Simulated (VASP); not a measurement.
# Counting the atoms in a cell of TmSb

TmSb, cubic, space group Fm3̄m (No. 225), a = 6.073 Å. The picture shows the structure after relaxing cell and atoms with LDA+U in VASP.

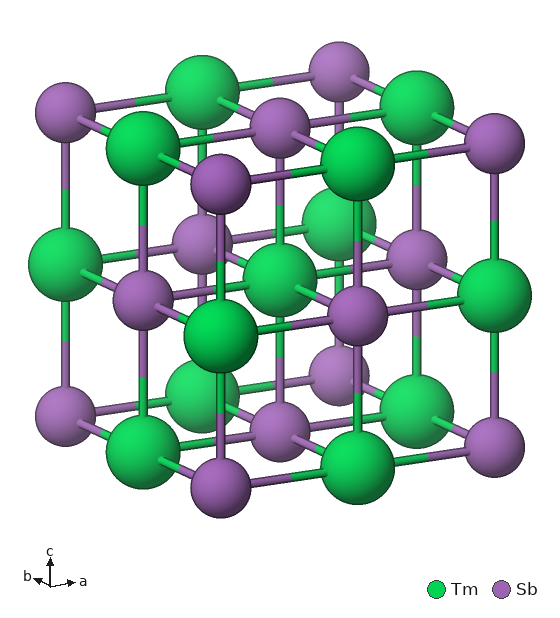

The picture shows more atoms than one cell owns: a corner is shared by eight cells, an edge by four and a face by two. That gives:

| element | place | drawn | share of each | atoms |
| --- | --- | --- | --- | --- |
| Tm | on an edge | 12 | 1/4 | 3 |
| Tm | inside | 1 | 1 | 1 |
| Sb | at a corner | 8 | 1/8 | 1 |
| Sb | on a face | 6 | 1/2 | 3 |

So the cell holds 4 Tm and 4 Sb, which is four formula units of TmSb.

Its volume is 223.96 Å³ and the atoms in it weigh 1162.78 u, so the density is 1162.78 × 1.6605 / 223.96 = 8.62 g/cm³.

Cost of the run (VASP, cell relaxation, LDA+U, spin-polarised, TmSb, 2 atoms, k-mesh 6×6×6, cutoff 450 eV): 6.1 min of wall time on 2 MPI ranks of Intel Xeon Platinum 8488C (Sapphire Rapids), shared host.
